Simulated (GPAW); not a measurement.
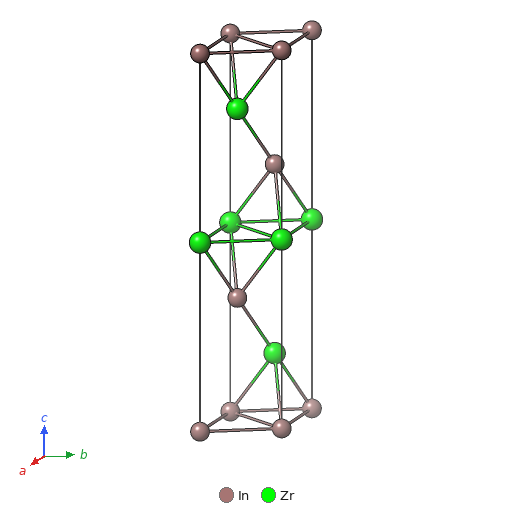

System: ZrIn, space group R-3m (No. 166). The picture shows the conventional cell.

The given structure:
```
In Zr
1.0
     1.61830    0.93433    5.12158
    -1.61830    0.93433    5.12158
     0.00000   -1.86865    5.12158
In Zr
1 1
Cartesian
  0.0000 0.0000 0.0000
  0.0000 0.0000 7.6824
```

Method: PAW DFT in plane waves, on a grid or in atomic orbitals, no spin polarisation; energies at scaled volumes of the given cell, shape and fractions fixed, counted from the fit's minimum, third-order Birch-Murnaghan fit (GPAW 26.7.0). Level: PBE.

```tsv
setting	value
k mesh	10×10×10
occupations	Fermi–Dirac
smearing width	0.05 eV
potentials	GPAW PAW data sets (gpaw data 1.2.1)
wave cutoff	600 eV
program settings	basis pw
```

Describe the result: the energy and pressure against volume. The volume takes the values 21.84, 22.30, 22.77, 23.23, 23.70, 24.16, 24.63 Å³/atom.

A third-order Birch–Murnaghan fit gives V0 = 23.02 Å³/atom, B0 = 85.7 GPa and B′ = 4.2. The energy is 17.66 meV/atom at volume 21.84 Å³/atom and 26.75 meV/atom at 24.63 Å³/atom; the lowest computed point is at volume 23.23 Å³/atom (0.54 meV/atom), and no other minimum shows. The pressure falls from 4.93 GPa at volume 21.84 Å³/atom to −5.10 GPa at 24.63 Å³/atom, and changes sign near 23.00 Å³/atom.

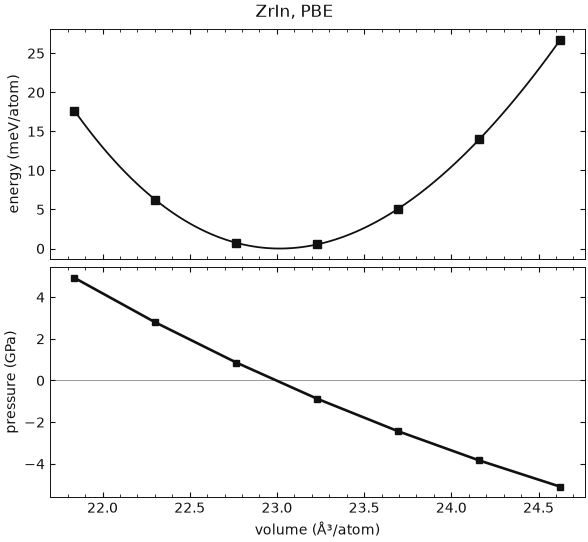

Caveats: shape and atomic fractions are frozen while scaling, which makes layered, chain and framework solids too stiff.

Run time: the PBE equation of state behind this (2 atoms in its input) took 14 min (wall time) on one thread of Arm Neoverse V1. The host was shared, so the time is rough.
